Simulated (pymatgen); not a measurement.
# VAs₂ with part of its V replaced by Sb

VAs₂, monoclinic, space group C2/m (No. 12); a = 9.040 Å, b = 3.286 Å, c = 7.474 Å and β = 120.0° (computed by DFT). Kinematic patterns for Cu Kα radiation (1.5418 Å), with 10 %, 30 % and 40 % of the V atoms replaced at random by Sb. Each pattern is scaled to its strongest line.

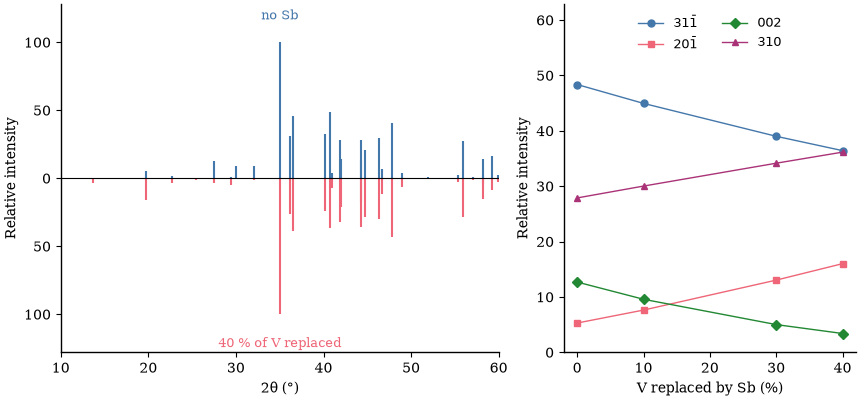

(311̄) at 40.76° changes most, from 48 % of the strongest line to 36 %. Sb has 51 electrons, V 23, so the site scatters X-rays more strongly, and lines in which it adds to or cancels the other atoms grow or fade. The cell was kept fixed, so the lines stay where they are; in a real solid solution the lattice constants would change too and shift them. The structure is taken as given: this run doesn't tell whether it is the form that the compound takes at room conditions.

What the underlying runs cost (pymatgen, X-ray powder pattern, VAs2): 4 runs, 2.4 to 3 s each, on 1 thread of Intel Xeon 6975P-C (Granite Rapids), shared host.
